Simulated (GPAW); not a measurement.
# BeSe: which peaks come from the k-mesh?

BeSe (space group F4̄3m, No. 216); a = 5.070 Å. Two runs with PBE in GPAW differ in the mesh of k-points. The plot shows ε₂, with Lorentzian lines of 0.30 eV full width. The finer run also keeps more bands (32 against 22), which lie too high to show in the plot.

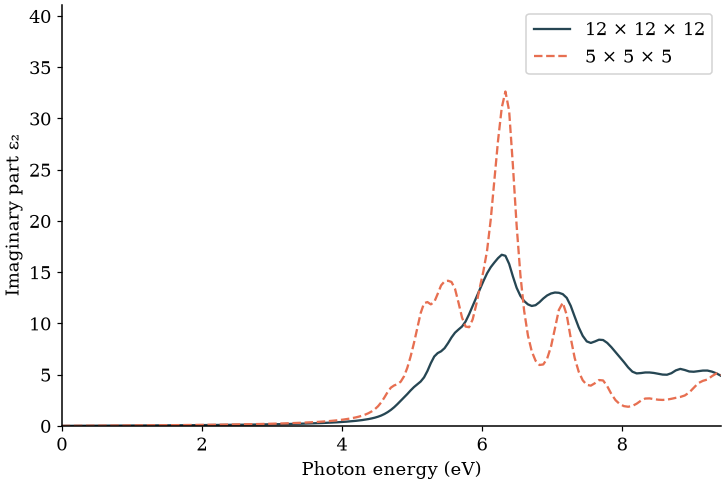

The two curves differ by up to 49 % of the tallest peak. The coarse mesh has peaks at 5.5 and 6.3 eV where the fine one gives less than two thirds of the height. With few points each transition shows as a line of its own, so such peaks belong largely to the sampling, not to the crystal.

Values given without a source come from calculations.

Measured cost of this study's runs, whether or not they are used above (GPAW, PBE, BeSe, 2 atoms, cutoff 500 eV), all on 1 thread of Arm Neoverse V2, shared host:

| run | k-mesh | local-field cutoff | wall time |
| --- | --- | --- | --- |
| SCF | 8×8×8 | – | 3.2 s |
| states at fixed density | 12×12×12 | – | 43 s |
| dielectric function | 12×12×12 | 60 eV | 3.8 s |
| states at fixed density | 5×5×5 | – | 3.2 s |
| dielectric function | 5×5×5 | 60 eV | 1.4 s |

Each time is that of one step. Some steps read the files of earlier runs, which need not all be listed here.
